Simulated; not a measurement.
# The crystal structure of Tl₂O

Tl₂O, monoclinic, space group C2/m (No. 12); a = 5.965 Å, b = 3.444 Å, c = 12.476 Å and β = 99.2°. Cell and atoms were relaxed with LDA.

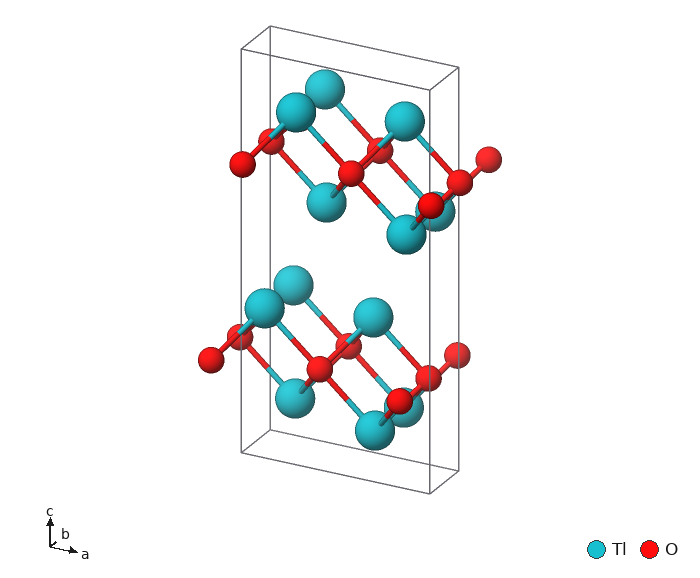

Thin lines mark the conventional cell. Atoms beyond the cell are drawn where they complete the neighbours of those inside.

Around each Tl lie three O, 2.49 Å away. Each O is bound to six Tl. The bonds drawn link the atoms into layers; none run from one layer to the next.

With 4 formula units in a cell of 253.0 Å³ the density is 11.15 g/cm³. Whether Tl₂O takes this structure at room conditions isn't tested here.

The run (cell relaxation, LDA, Tl2O, 6 atoms, k-mesh 9×9×2, cutoff 420 eV) took 1.9 min on 1 thread of Arm Neoverse V2, shared host.
